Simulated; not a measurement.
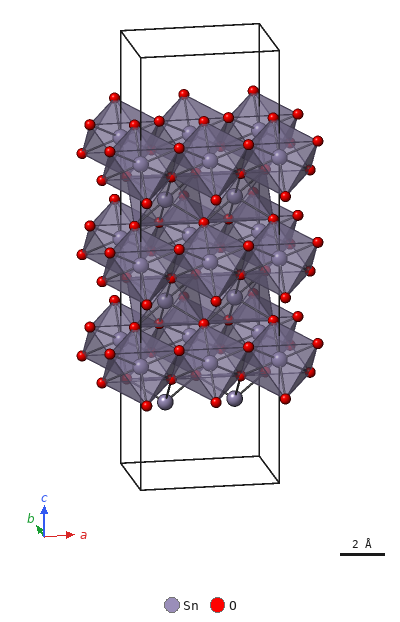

Figure 1. The input geometry (polyhedral view of the 2 × 1 repeat of the cell, with the vacuum cut short, seen slightly off an axis; polyhedra are completed across the faces of the cell). An atom can appear more than once, as a periodic image.

SnO$_{2}$: geometry relaxation (part 1 of 3)

- system: SnO$_{2}$ (slab, 18 atoms in the cell)
- method: DFT PBEsol, scalar-relativistic, plane waves, PAW, no spin polarisation

The structure derives from an entry of the Crystallography Open Database. It belongs to a series of runs on one base structure; here: (1 0 0) slab, atoms relaxed.

The program's output:
```
Engine: dft, aarch64-unknown-linux-gnu
Pseudopotentials: kind: paw
Pseudopotential: Sn, paw, valence charge 14, recommended cutoff 420 eV (normal), Sn.paw
Pseudopotential: O, paw, valence charge 6, recommended cutoff 420 eV (normal), O.paw
Functional definition: PBEsol
  exchange = pbesol_x
  correlation = pbesol_c
Crystal: 18 atoms, lattice volume = 434.779 Å³
Basis set: ecut = 420 eV, 8531 PW (Γ), exchange–correlation on 48×64×384 points (8 copies of the dense FFT grid, shifted against one another)
Bands: 96, of which v1, the nominal top of the filled ones, is band 78 counted from 1 (77 counted from 0)
Symmetry: 2 space group operations
Space group: Pm (ITA 6), of the structure as read, at distance tolerance 7.6e-5 Å
k-points: 20 of 48 (time reversal used)
Non-local potential: Sn, projectors of the file, l = 0: 2, l = 1: 2, l = 2: 2, l = 3: 2
Non-local potential: O, projectors of the file, l = 0: 2, l = 1: 2, l = 2: 1
PAW form: soft (Blöchl's): semilocal exchange-correlation on the pseudo side does not see the compensation charge
PAW frozen core: Sn, regenerated for the run's functional, and the local potential with it (the file was generated under x = pbe(κ = 0.804, μ = 0.2195149727645171), c = pbe(β = 0.06672455060314922))
PAW frozen core: O, regenerated for the run's functional, and the local potential with it (the file was generated under x = pbe(κ = 0.804, μ = 0.2195149727645171), c = pbe(β = 0.06672455060314922))
PAW one-centre angular grid: Sn, 590 points (default); XC on 64 Gauss nodes
PAW one-centre angular grid: O, 110 points (default); XC on 64 Gauss nodes
Initial density: superposition of atomic densities (neutral atoms: chi_scale 0, normalization atom), corrected by the library's trained network
Initial wavefunctions: pseudopotential atomic-orbital guess
Functional: x = pbesol(κ = 0.804, μ = 0.12345679012345678), c = pbesol(β = 0.046)
SCF iter   1: F=—  HF=-42422.306094 eV  |F-HF|=—  |Δ(HF+E_count)|=         —  Δρ=1.49e-2  dr2=1.22e0  ethr=1.77e-3  p=-0.408 e·Å  D=-1.70e-1 V/Å  ΔV_dip=4.82 eV  dr2_dipole=2.64e-1  V_vac-E_F(+/−)=9.24/4.42 eV  ⟨swp⟩=7.5  Hψ=8545  notcnv=0  defer=116
efield: sawtooth ramp at fractional position 0.9800 (placed from the atoms, in the widest stretch of the axis that holds none; the zero of the levels goes with the place), width 0.0400; the density the first Hamiltonian is built on has a dipole p = -0.408 e·Å; the dipole correction subtracts the counter field D = -1.70e-1 V/Å, which shifts the + side's vacuum level by +4.82 eV against the − side's; the planar-averaged density in the ramp window peaks in size at 1.1e-5 e/Å³
preconditioner: auto → LDOS  [metal: Δε(μ)=0.016 eV  Ē_g=18.032 eV  σ=0.050 eV  W_gap=0.17  n_scr=76 (ndim 8)  ℏωp=22.2 eV  f_vac=0.454  D(μ)=7.01/eV (n_scr^D=32)  β→1.0]
SCF iter   2: F=—  HF=-42428.515116 eV  |F-HF|=—  |Δ(HF+E_count)|=    6.21e0  Δρ=5.36e-2  dr2=1.60e2  ethr=7.79e-4  p=0.041 e·Å  D=1.72e-2 V/Å  ΔV_dip=-0.49 eV  dr2_dipole=1.51e2  V_vac-E_F(+/−)=7.80/8.29 eV  ⟨swp⟩=3.2  Hψ=3672  notcnv=0  defer=241  recentre
preconditioner: auto → Resta (q_TF=auto, 2.300 Å⁻¹)  ε∞=2.4  [insulator: Δε(μ)=0.292 eV  Ē_g=18.569 eV  σ=0.050 eV  W_gap=1.00  n_scr=76 (ndim 8)  ℏωp=22.2 eV  f_vac=0.453  D(μ)=0.00/eV (n_scr^D=0)  ε∞_Penn≈2.4  vacuum switching on, ρ_ref=2.5e-2 e/Å³  β→0.5]
SCF iter   3: F=—  HF=-42422.254313 eV  |F-HF|=—  |Δ(HF+E_count)|=    6.26e0  Δρ=1.10e-2  dr2=7.70e-1  ethr=7.79e-4  p=-0.437 e·Å  D=-1.82e-1 V/Å  ΔV_dip=5.16 eV  dr2_dipole=2.97e-1  V_vac-E_F(+/−)=9.30/4.13 eV  ⟨swp⟩=3.4  Hψ=3733  notcnv=0  defer=208
SCF iter   4: F=—  HF=-42422.220203 eV  |F-HF|=—  |Δ(HF+E_count)|=   3.41e-2  Δρ=1.05e-2  dr2=8.59e-1  ethr=4.93e-4  p=-0.427 e·Å  D=-1.78e-1 V/Å  ΔV_dip=5.05 eV  dr2_dipole=2.88e-1  V_vac-E_F(+/−)=9.30/4.25 eV  ⟨swp⟩=1.6  Hψ=2249  notcnv=0  defer=215
SCF iter   5: F=—  HF=-42422.167438 eV  |F-HF|=—  |Δ(HF+E_count)|=   5.28e-2  Δρ=4.72e-3  dr2=3.19e-1  ethr=4.93e-4  p=-0.442 e·Å  D=-1.84e-1 V/Å  ΔV_dip=5.22 eV  dr2_dipole=2.38e-1  V_vac-E_F(+/−)=9.38/4.16 eV  ⟨swp⟩=2.0  Hψ=1860  notcnv=0  defer=215
SCF iter   6: F=—  HF=-42422.108874 eV  |F-HF|=—  |Δ(HF+E_count)|=   5.86e-2  Δρ=4.50e-3  dr2=1.78e-1  ethr=2.04e-4  p=-0.361 e·Å  D=-1.50e-1 V/Å  ΔV_dip=4.27 eV  dr2_dipole=9.23e-2  V_vac-E_F(+/−)=9.39/5.12 eV  ⟨swp⟩=2.8  Hψ=2798  notcnv=0  defer=206
SCF iter   7: F=—  HF=-42422.104409 eV  |F-HF|=—  |Δ(HF+E_count)|=   4.46e-3  Δρ=2.34e-3  dr2=9.69e-2  ethr=1.14e-4  p=-0.368 e·Å  D=-1.53e-1 V/Å  ΔV_dip=4.35 eV  dr2_dipole=5.96e-2  V_vac-E_F(+/−)=9.39/5.04 eV  ⟨swp⟩=2.1  Hψ=2330  notcnv=0  defer=205
SCF iter   8: F=—  HF=-42422.095836 eV  |F-HF|=—  |Δ(HF+E_count)|=   8.57e-3  Δρ=2.10e-3  dr2=7.63e-2  ethr=6.21e-5  p=-0.353 e·Å  D=-1.47e-1 V/Å  ΔV_dip=4.17 eV  dr2_dipole=5.50e-2  V_vac-E_F(+/−)=9.39/5.23 eV  ⟨swp⟩=2.0  Hψ=2164  notcnv=0  defer=205
SCF iter   9: F=—  HF=-42422.130719 eV  |F-HF|=—  |Δ(HF+E_count)|=   3.49e-2  Δρ=5.85e-3  dr2=1.80e0  ethr=4.89e-5  p=-0.328 e·Å  D=-1.36e-1 V/Å  ΔV_dip=3.87 eV  dr2_dipole=1.70e0  V_vac-E_F(+/−)=9.37/5.50 eV  ⟨swp⟩=1.9  Hψ=2139  notcnv=0  defer=200  recentre
SCF iter  10: F=—  HF=-42422.112569 eV  |F-HF|=—  |Δ(HF+E_count)|=   1.81e-2  Δρ=5.43e-3  dr2=1.58e0  ethr=4.89e-5  p=-0.335 e·Å  D=-1.40e-1 V/Å  ΔV_dip=3.96 eV  dr2_dipole=1.49e0  V_vac-E_F(+/−)=9.37/5.41 eV  ⟨swp⟩=1.4  Hψ=1832  notcnv=0  defer=198
SCF iter  11: F=—  HF=-42422.099340 eV  |F-HF|=—  |Δ(HF+E_count)|=   1.32e-2  Δρ=1.09e-3  dr2=7.32e-2  ethr=4.89e-5  p=-0.365 e·Å  D=-1.52e-1 V/Å  ΔV_dip=4.31 eV  dr2_dipole=6.87e-2  V_vac-E_F(+/−)=9.41/5.10 eV  ⟨swp⟩=2.1  Hψ=1996  notcnv=0  defer=198
SCF iter  12: F=—  HF=-42422.099118 eV  |F-HF|=—  |Δ(HF+E_count)|=   2.22e-4  Δρ=1.41e-3  dr2=7.86e-2  ethr=4.69e-5  p=-0.364 e·Å  D=-1.52e-1 V/Å  ΔV_dip=4.30 eV  dr2_dipole=7.16e-2  V_vac-E_F(+/−)=9.41/5.10 eV  ⟨swp⟩=1.6  Hψ=2287  notcnv=0  defer=198
SCF iter  13: F=—  HF=-42422.097569 eV  |F-HF|=—  |Δ(HF+E_count)|=   1.55e-3  Δρ=1.05e-3  dr2=6.94e-2  ethr=4.69e-5  p=-0.361 e·Å  D=-1.50e-1 V/Å  ΔV_dip=4.27 eV  dr2_dipole=6.52e-2  V_vac-E_F(+/−)=9.41/5.14 eV  ⟨swp⟩=1.5  Hψ=1791  notcnv=0  defer=198
SCF iter  14: F=—  HF=-42422.095042 eV  |F-HF|=—  |Δ(HF+E_count)|=   2.53e-3  Δρ=1.06e-3  dr2=5.75e-2  ethr=4.45e-5  p=-0.356 e·Å  D=-1.48e-1 V/Å  ΔV_dip=4.21 eV  dr2_dipole=5.38e-2  V_vac-E_F(+/−)=9.41/5.20 eV  ⟨swp⟩=1.5  Hψ=1776  notcnv=0  defer=198
SCF iter  15: F=—  HF=-42422.095717 eV  |F-HF|=—  |Δ(HF+E_count)|=   6.75e-4  Δρ=2.18e-3  dr2=2.60e-1  ethr=3.69e-5  p=-0.346 e·Å  D=-1.44e-1 V/Å  ΔV_dip=4.08 eV  dr2_dipole=2.44e-1  V_vac-E_F(+/−)=9.39/5.31 eV  ⟨swp⟩=1.8  Hψ=1981  notcnv=0  defer=198  recentre
SCF iter  16: F=—  HF=-42422.093548 eV  |F-HF|=—  |Δ(HF+E_count)|=   2.17e-3  Δρ=3.68e-4  dr2=7.37e-3  ethr=3.69e-5  p=-0.350 e·Å  D=-1.46e-1 V/Å  ΔV_dip=4.13 eV  dr2_dipole=6.87e-3  V_vac-E_F(+/−)=9.40/5.27 eV  ⟨swp⟩=1.6  Hψ=1799  notcnv=0  defer=198
SCF iter  17: F=—  HF=-42422.093612 eV  |F-HF|=—  |Δ(HF+E_count)|=   6.38e-5  Δρ=2.01e-4  dr2=1.69e-3  ethr=4.72e-6  p=-0.350 e·Å  D=-1.46e-1 V/Å  ΔV_dip=4.14 eV  dr2_dipole=1.56e-3  V_vac-E_F(+/−)=9.41/5.27 eV  ⟨swp⟩=1.9  Hψ=2328  notcnv=0  defer=199
SCF iter  18: F=—  HF=-42422.093594 eV  |F-HF|=—  |Δ(HF+E_count)|=   1.72e-5  Δρ=1.16e-4  dr2=8.34e-4  ethr=1.09e-6  p=-0.350 e·Å  D=-1.46e-1 V/Å  ΔV_dip=4.14 eV  dr2_dipole=7.71e-4  V_vac-E_F(+/−)=9.41/5.27 eV  ⟨swp⟩=1.8  Hψ=2229  notcnv=0  defer=199
SCF iter  19: F=—  HF=-42422.093594 eV  |F-HF|=—  |Δ(HF+E_count)|=   6.00e-8  Δρ=1.15e-4  dr2=7.17e-4  ethr=5.34e-7  p=-0.351 e·Å  D=-1.46e-1 V/Å  ΔV_dip=4.15 eV  dr2_dipole=6.55e-4  V_vac-E_F(+/−)=9.41/5.26 eV  ⟨swp⟩=1.4  Hψ=1877  notcnv=0  defer=199
SCF iter  20: F=—  HF=-42422.093588 eV  |F-HF|=—  |Δ(HF+E_count)|=   6.26e-6  Δρ=7.36e-5  dr2=2.90e-4  ethr=4.59e-7  p=-0.351 e·Å  D=-1.46e-1 V/Å  ΔV_dip=4.14 eV  dr2_dipole=2.70e-4  V_vac-E_F(+/−)=9.41/5.26 eV  ⟨swp⟩=1.2  Hψ=1775  notcnv=0  defer=199
SCF iter  21: F=—  HF=-42422.093585 eV  |F-HF|=—  |Δ(HF+E_count)|=   3.22e-6  Δρ=2.28e-5  dr2=2.71e-5  ethr=1.86e-7  p=-0.351 e·Å  D=-1.46e-1 V/Å  ΔV_dip=4.14 eV  dr2_dipole=2.52e-5  V_vac-E_F(+/−)=9.41/5.26 eV  ⟨swp⟩=1.3  Hψ=1760  notcnv=0  defer=199
SCF iter  22: F=-42422.093582 eV  HF=-42422.093585 eV  |F-HF|=3.02e-6  |Δ(HF+E_count)|=   3.10e-7  Δρ=1.20e-5  dr2=1.89e-6  ethr=6.41e-9  p=-0.351 e·Å  D=-1.46e-1 V/Å  ΔV_dip=4.14 eV  dr2_dipole=1.19e-6  V_vac-E_F(+/−)=9.41/5.26 eV  ⟨swp⟩=25.1  Hψ=20052  notcnv=0
SCF 1 converged in 22 iterations: F = -42422.093582 eV  dr2 = 1.89e-6
  greatest PAW one-centre occupation: 0.996 electrons in one spin orbital (limit 2), on the Sn atom at site 12 (counted from 0), in its partial waves of l = 2
relax step   1: F+E_penalty+E_count = -42422.09358156 eV  Δ(F+E_penalty+E_count) = +0.000e0 eV  max|allowed force component| = 8.995e-1 eV/Å  Δτ_max = 0.0000 Å  (22 SCF iters, dr2 threshold 1.00e-5 eV, accepted)
Initial density: handed on by an earlier stage of this run
Initial wavefunctions: those handed on with the density
iter 1 solved again at ethr=2.72e-4 eV; its pass at ethr=3.10e-3 eV (dr2=4.25e-1 eV) is discarded
SCF iter   1: F=—  HF=-42422.242499 eV  |F-HF|=—  |Δ(HF+E_count)|=         —  Δρ=9.89e-3  dr2=4.04e-1  ethr=2.72e-4  p=-0.351 e·Å  D=-1.46e-1 V/Å  ΔV_dip=4.14 eV  dr2_dipole=6.12e-2  V_vac-E_F(+/−)=9.41/5.27 eV  ⟨swp⟩=1.4  Hψ=6145  notcnv=0  defer=200
efield: sawtooth ramp at fractional position 0.9800 (handed on by an earlier solve), width 0.0400; the density the first Hamiltonian is built on has a dipole p = -0.351 e·Å; the dipole correction subtracts the counter field D = -1.46e-1 V/Å, which shifts the + side's vacuum level by +4.14 eV against the − side's; the planar-averaged density in the ramp window peaks in size at 5.2e-6 e/Å³
preconditioner: auto → LDOS  [metal: Δε(μ)=0.018 eV  Ē_g=18.028 eV  σ=0.050 eV  W_gap=0.20  n_scr=76 (ndim 8)  ℏωp=22.2 eV  f_vac=0.451  D(μ)=9.03/eV (n_scr^D=42)  β→1.0]
SCF iter   2: F=—  HF=-42422.202293 eV  |F-HF|=—  |Δ(HF+E_count)|=   4.02e-2  Δρ=7.18e-3  dr2=1.49e-1  ethr=2.59e-4  p=-0.352 e·Å  D=-1.47e-1 V/Å  ΔV_dip=4.16 eV  dr2_dipole=6.65e-2  V_vac-E_F(+/−)=9.44/5.28 eV  ⟨swp⟩=2.4  Hψ=2572  notcnv=0  defer=200
SCF iter   3: F=—  HF=-42422.203289 eV  |F-HF|=—  |Δ(HF+E_count)|=   9.96e-4  Δρ=6.15e-3  dr2=5.93e-2  ethr=9.57e-5  p=-0.352 e·Å  D=-1.47e-1 V/Å  ΔV_dip=4.16 eV  dr2_dipole=1.71e-3  V_vac-E_F(+/−)=9.42/5.26 eV  ⟨swp⟩=2.0  Hψ=2549  notcnv=0  defer=200
SCF iter   4: F=—  HF=-42422.196670 eV  |F-HF|=—  |Δ(HF+E_count)|=   6.62e-3  Δρ=1.25e-3  dr2=4.93e-3  ethr=3.80e-5  p=-0.353 e·Å  D=-1.47e-1 V/Å  ΔV_dip=4.17 eV  dr2_dipole=4.30e-4  V_vac-E_F(+/−)=9.42/5.25 eV  ⟨swp⟩=2.0  Hψ=2500  notcnv=0  defer=200
SCF iter   5: F=—  HF=-42422.198326 eV  |F-HF|=—  |Δ(HF+E_count)|=   1.66e-3  Δρ=4.67e-4  dr2=1.45e-3  ethr=3.16e-6  p=-0.353 e·Å  D=-1.47e-1 V/Å  ΔV_dip=4.17 eV  dr2_dipole=1.17e-4  V_vac-E_F(+/−)=9.42/5.25 eV  ⟨swp⟩=1.9  Hψ=2250  notcnv=0  defer=200
SCF iter   6: F=—  HF=-42422.198858 eV  |F-HF|=—  |Δ(HF+E_count)|=   5.32e-4  Δρ=2.44e-4  dr2=3.48e-4  ethr=9.28e-7  p=-0.354 e·Å  D=-1.47e-1 V/Å  ΔV_dip=4.18 eV  dr2_dipole=3.01e-5  V_vac-E_F(+/−)=9.42/5.24 eV  ⟨swp⟩=1.9  Hψ=2262  notcnv=0  defer=200
SCF iter   7: F=—  HF=-42422.198863 eV  |F-HF|=—  |Δ(HF+E_count)|=   5.12e-6  Δρ=1.44e-4  dr2=1.47e-4  ethr=2.23e-7  p=-0.354 e·Å  D=-1.47e-1 V/Å  ΔV_dip=4.18 eV  dr2_dipole=7.80e-5  V_vac-E_F(+/−)=9.42/5.24 eV  ⟨swp⟩=2.0  Hψ=2945  notcnv=0  defer=200
SCF iter   8: F=-42422.198838 eV  HF=-42422.198863 eV  |F-HF|=2.50e-5  |Δ(HF+E_count)|=   4.44e-7  Δρ=9.86e-5  dr2=4.19e-5  ethr=3.24e-8  p=-0.354 e·Å  D=-1.47e-1 V/Å  ΔV_dip=4.18 eV  dr2_dipole=6.79e-6  V_vac-E_F(+/−)=9.42/5.24 eV  ⟨swp⟩=26.2  Hψ=23094  notcnv=0
SCF 2 converged in 8 iterations: F = -42422.198838 eV  dr2 = 4.19e-5
[... from here on the iterations of each SCF are left out, up to the last one ...]
relax step   2: F+E_penalty+E_count = -42422.19883830 eV  Δ(F+E_penalty+E_count) = -1.053e-1 eV  max|allowed force component| = 4.388e-1 eV/Å  Δτ_max = 0.1072 Å  (8 SCF iters, dr2 threshold 5.06e-5 eV, accepted)
efield: sawtooth ramp at fractional position 0.9800 (handed on by an earlier solve), width 0.0400; the density the first Hamiltonian is built on has a dipole p = -0.354 e·Å; the dipole correction subtracts the counter field D = -1.47e-1 V/Å, which shifts the + side's vacuum level by +4.18 eV against the − side's; the planar-averaged density in the ramp window peaks in size at 3.9e-6 e/Å³
preconditioner: auto → LDOS  [metal: Δε(μ)=0.025 eV  Ē_g=18.027 eV  σ=0.050 eV  W_gap=0.27  n_scr=76 (ndim 8)  ℏωp=22.2 eV  f_vac=0.452  D(μ)=8.75/eV (n_scr^D=42)  β→1.0]
SCF 3 converged in 9 iterations: F = -42422.249059 eV  dr2 = 3.42e-6
relax step   3: F+E_penalty+E_count = -42422.24905852 eV  Δ(F+E_penalty+E_count) = -5.022e-2 eV  max|allowed force component| = 2.201e-1 eV/Å  Δτ_max = 0.1582 Å  (9 SCF iters, dr2 threshold 1.20e-5 eV, accepted)
efield: sawtooth ramp at fractional position 0.9800 (handed on by an earlier solve), width 0.0400; the density the first Hamiltonian is built on has a dipole p = -0.349 e·Å; the dipole correction subtracts the counter field D = -1.45e-1 V/Å, which shifts the + side's vacuum level by +4.12 eV against the − side's; the planar-averaged density in the ramp window peaks in size at 3.2e-6 e/Å³
preconditioner: auto → LDOS  [metal: Δε(μ)=0.020 eV  Ē_g=18.033 eV  σ=0.050 eV  W_gap=0.22  n_scr=76 (ndim 8)  ℏωp=22.2 eV  f_vac=0.454  D(μ)=9.66/eV (n_scr^D=50)  β→1.0]
SCF 4 converged in 9 iterations: F = -42422.271050 eV  dr2 = 5.32e-6
relax step   4: F+E_penalty+E_count = -42422.27105044 eV  Δ(F+E_penalty+E_count) = -2.199e-2 eV  max|allowed force component| = 1.424e-1 eV/Å  Δτ_max = 0.1950 Å  (9 SCF iters, dr2 threshold 1.15e-5 eV, accepted)
efield: sawtooth ramp at fractional position 0.9800 (handed on by an earlier solve), width 0.0400; the density the first Hamiltonian is built on has a dipole p = -0.330 e·Å; the dipole correction subtracts the counter field D = -1.37e-1 V/Å, which shifts the + side's vacuum level by +3.89 eV against the − side's; the planar-averaged density in the ramp window peaks in size at 3.3e-6 e/Å³
preconditioner: auto → LDOS  [metal: Δε(μ)=0.016 eV  Ē_g=18.046 eV  σ=0.050 eV  W_gap=0.17  n_scr=76 (ndim 8)  ℏωp=22.2 eV  f_vac=0.456  D(μ)=10.45/eV (n_scr^D=62)  β→1.0]
SCF 5 converged in 9 iterations: F = -42422.277298 eV  dr2 = 2.62e-6
relax step   5: F+E_penalty+E_count = -42422.27729849 eV  Δ(F+E_penalty+E_count) = -6.248e-3 eV  max|allowed force component| = 7.257e-2 eV/Å  Δτ_max = 0.0303 Å  (9 SCF iters, dr2 threshold 5.10e-6 eV, accepted)
efield: sawtooth ramp at fractional position 0.9800 (handed on by an earlier solve), width 0.0400; the density the first Hamiltonian is built on has a dipole p = -0.323 e·Å; the dipole correction subtracts the counter field D = -1.35e-1 V/Å, which shifts the + side's vacuum level by +3.82 eV against the − side's; the planar-averaged density in the ramp window peaks in size at 3.6e-6 e/Å³
preconditioner: auto → LDOS  [metal: Δε(μ)=0.009 eV  Ē_g=18.049 eV  σ=0.050 eV  W_gap=0.11  n_scr=76 (ndim 8)  ℏωp=22.2 eV  f_vac=0.456  D(μ)=10.23/eV (n_scr^D=58)  β→1.0]
SCF 6 converged in 11 iterations: F = -42422.276819 eV  dr2 = 3.54e-7
relax step   6: F+E_penalty+E_count = -42422.27681921 eV  Δ(F+E_penalty+E_count) = +4.793e-4 eV  max|allowed force component| = 1.956e-1 eV/Å  Δτ_max = 0.0417 Å  (11 SCF iters, dr2 threshold 1.37e-6 eV, rejected (line search))
```

Run time: the PBEsol relaxation behind this (18 atoms in its input) took 7.2 min on 2 threads of Arm Neoverse V2, with a peak memory of 1.2 GiB. Launch command: `dft run input.yaml --threads 2 --pin off --max-ram 5120MiB --backend cpu --events-out ev --progress --plain --runs-dir out`. The host was shared, and the program was a development build.
